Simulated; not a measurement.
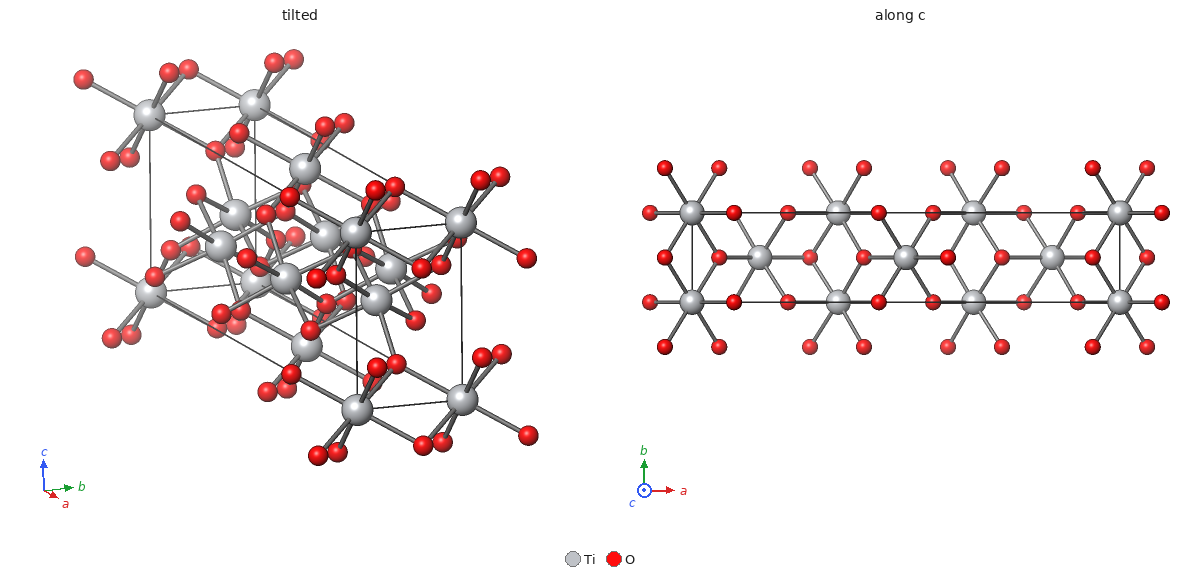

A ball-and-stick rendering, viewed slightly off an axis and along the c axis. The parallelepiped is the conventional unit cell. Some neighbours outside the box are added.

TiO₂, space group C2/m (No. 12), a = 14.12 Å, b = 2.95 Å, c = 4.71 Å, α = 90.00°, β = 91.31°, γ = 90.00°.

Calculation details: unnamed code, DFT, PBEsol, plane waves, PAW; a basis cut at 420 eV, k-points about 0.36 Å⁻¹ apart, no spin polarisation.

**Is it conducting or gapped at this level?**

A semiconductor at this level, with a gap of 2.29 eV, indirect; the smallest direct gap is 2.34 eV.

**What is the electronic dielectric constant?**

ε∞ averages 6.9.

Origin of the cell: a structure listed in the Materials Project. Earlier steps of the study, as a rule a relaxation of our own, may have changed the cell and positions, so they can lie some per cent off the listed ones. An electronic-structure calculation with the program was run on it.

Timing: the PBEsol phonon run behind this took 6 min of wall time on 4 threads of Intel Xeon Platinum 8175M (Skylake/Cascade Lake), with a peak memory of 2 GiB. The host was shared, so the time is rough. The program was a development build.
